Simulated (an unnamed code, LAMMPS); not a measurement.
# Settings and their price: amorphous 37HfO2-63TiO2 (mol %) (90 atoms)

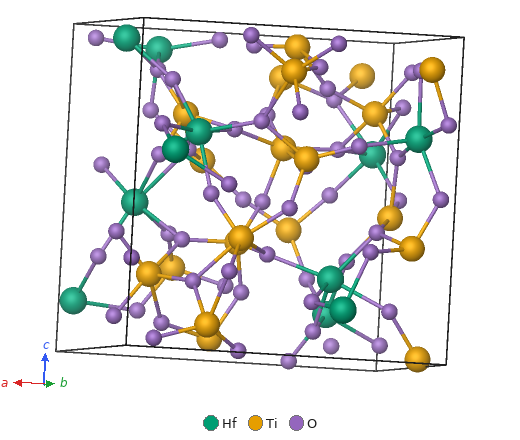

The cell (hafnium teal, titanium orange, oxygen purple). Bonds to atoms that aren't drawn are left out. Some periodic images of atoms are drawn too.

Density of this cell: 5.41 g/cm³. The cell holds 90 atoms: 11 Hf, 19 Ti and 60 O. Its edges and angles: a = 10.556 Å, b = 10.556 Å, c = 10.556 Å, α = 90.0°, β = 90.0°, γ = 90.0°. 90 atoms (11 Zr, 19 Ti, 60 O) placed at random at 4.16 g/cm³, melted at 5000 K for 10 ps at fixed volume with the Morse and Coulomb pair potential with partial charges (Pedone, Malavasi, Menziani, Cormack and Segre, J. Phys. Chem. B 110, 11780 (2006)). Quenched from 5000 K to 300 K at 200 K/ps and fixed volume, held 10 ps at zero pressure, then minimised at fixed cell. Then Zr was replaced by Hf and the cell scaled by 1.008 (the potential has no terms for the new elements, so the cell is a start for a DFT relaxation).

Geometry: as in the input.

Reference run: Kohn-Sham DFT, PBE, PAW (set soft_2), plane waves (unnamed code), cutoff 420 eV, Γ point, fermi-dirac smearing of 0.025 eV.

```
r.m.s. force component                           : 0.6272 eV/Å
pressure                                         : -3.829 GPa
gap (highest filled to lowest empty level) : 2.443 eV
SCF cycles                                       : 13
time                                             : 25 s on 4 threads of AMD EPYC 7R13 (Zen 3), shared host
```

**Question.** The same geometry is run again with each of these changes. How far do the results move, and how long does each run take?
- functional HSE06
- functional r2SCAN (500 eV)
- functional LDA
- functional PBE0
- functional PBEsol
- hamiltonian.xc = "rpbe"

Each row is set against the plane-wave reference (Kohn-Sham DFT, PBE, PAW (set soft_2), plane waves; r.m.s. force component 0.627 eV/Å). Times are for 4 threads of AMD EPYC 7R13 (Zen 3), shared host. The reference's time includes grids, which some other runs skip.

| run | Δ force, r.m.s. (meV/Å) | share of r.m.s. force (%) | Δ pressure (GPa) | Δ gap (eV) | cycles | time | host memory (GiB) |
| --- | --- | --- | --- | --- | --- | --- | --- |
| reference | - | - | - | - | 13 | 25 s | 1.9 |
| functional HSE06 | 158 | 25.2 | -5.65 | 1.49 | 30 | 7.8 min | 4.7 |
| functional r2SCAN (500 eV) | 53.3 | 8.50 | -4.42 | 0.321 | 12 | 43 s | 3.7 |
| functional LDA | 132 | 21.0 | -10.1 | -0.0569 | 13 | 22 s | 1.8 |
| functional PBE0 | 160 | 25.5 | -5.73 | 2.26 | 27 | 7.8 min | 4.9 |
| functional PBEsol | 63.9 | 10.2 | -5.25 | -0.0176 | 13 | 23 s | 1.9 |
| hamiltonian.xc = "rpbe" | 39.7 | 6.33 | 3.94 | 0.0169 | 13 | 24 s | 1.9 |

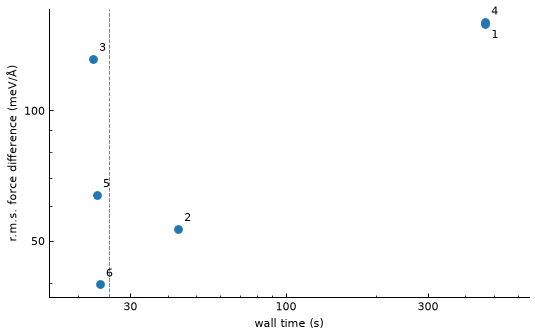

Force difference from the reference against wall time; the dashed line marks the reference's time. Points: 1 functional HSE06; 2 functional r2SCAN (500 eV); 3 functional LDA; 4 functional PBE0; 5 functional PBEsol; 6 hamiltonian.xc = "rpbe".

Among the changes of functional, dispersion, potentials or spin set against this reference that can be judged, functional PBE0 moves the forces most, by 160 meV/Å r.m.s. (25 %). Left aside here: hamiltonian.xc = "rpbe" (40 meV/Å). The gap changes by +1.49 eV with HSE06. 

[Logs are printed without paths, hosts, clocks, repeated set-up lines and the standing remarks that a program may print on its own settings, such as how far it seeks lower states.]

[Hosts, paths, dates, database ids (printed as entryN), source tags and the programs' standing remarks are cut or masked in the printed files.]
